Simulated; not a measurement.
# Electronic density of states of SrBi₂O₄

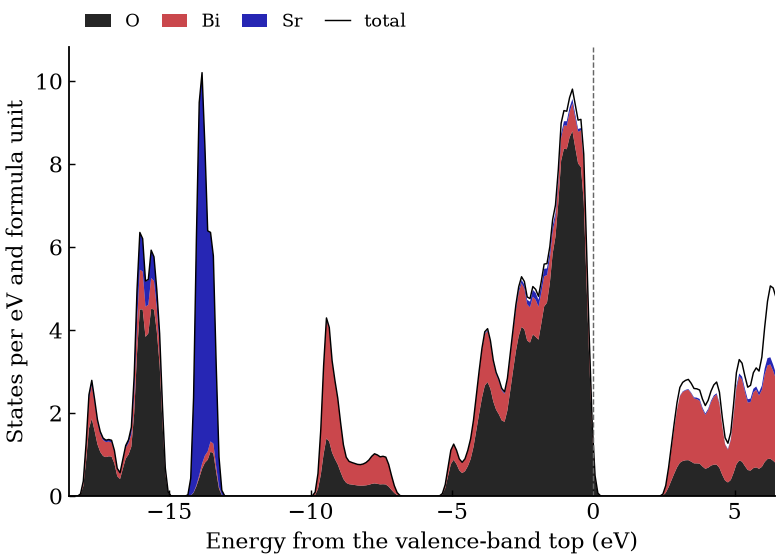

SrBi₂O₄, monoclinic, space group C2/m (No. 12); a = 19.576 Å, b = 4.339 Å, c = 6.209 Å and β = 95.6°. An LDA calculation by the program (a plane-wave cutoff of 420 eV and 6 × 6 × 6 k-points); the density of states was taken on 10 × 10 × 6 k-points. The curves are smoothed (Gaussian, σ = 0.1 eV). Zero is the top of the valence band. Much of the empty weight without a curve is what the projection leaves unassigned; part of that should be Sr 4d, which it lacks.

At the top of the valence band, within 1 eV of its edge, the states are mainly O 2p (88 %). A gap of 2.6 eV follows; the lowest empty states (up to 1.5 eV above the edge) are a mix of Bi 6p (56 %) and O 2p (24 %). The highest peak of filled states in the plot, at about −13.8 eV, is nearly all Sr 4p (92 %).

LDA as a rule gives too small a gap. Spin–orbit coupling is left out. It splits the 6p states of Bi by over 1 eV, which narrows such gaps, often by several tenths of an eV. The run says nothing on whether this crystal structure is the stable one.

Cost of the run (SCF and DOS, LDA, SrBi2O4, 14 atoms, k-mesh 6×6×6, cutoff 420 eV, dense mesh 10×10×6): 49 s of wall time on 8 threads of Arm Neoverse V1, shared host.
